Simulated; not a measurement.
# Surface and inner layers of WSi₂(001)

A free-standing slab of WSi₂ with (001) faces, 12 atoms in the cell. Calculated with the PBE functional (a plane-wave cutoff of 420 eV and 12 × 12 × 1 k-points). Curves are smoothed (Gaussian, σ = 0.15 eV).

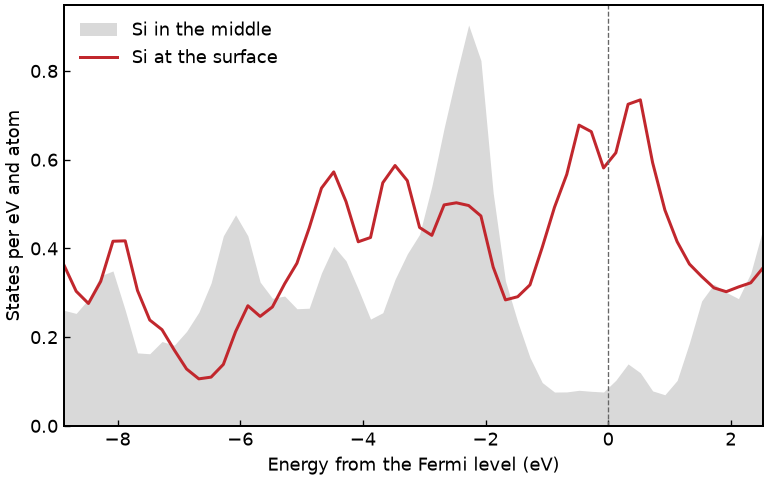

At the Fermi level a surface Si atom has 0.59 states per eV, a Si atom in the middle 0.086. Both layers compared hold Si alone. Within 1 eV below zero the surface layer's states are mainly Si 3p (79 %) with Si 3s (21 %), those in the middle mainly Si 3p (80 %) with Si 3s (20 %).

Spin–orbit coupling is left out; with W it would split and shift some states. So thin a slab has no true bulk in its middle.

Measured cost: 50 s on 4 threads of AMD EPYC (Zen 3), shared host (SCF, states at listed k-points and DOS, PBE, Si2W, 12 atoms, k-mesh 12×12×1, cutoff 420 eV).
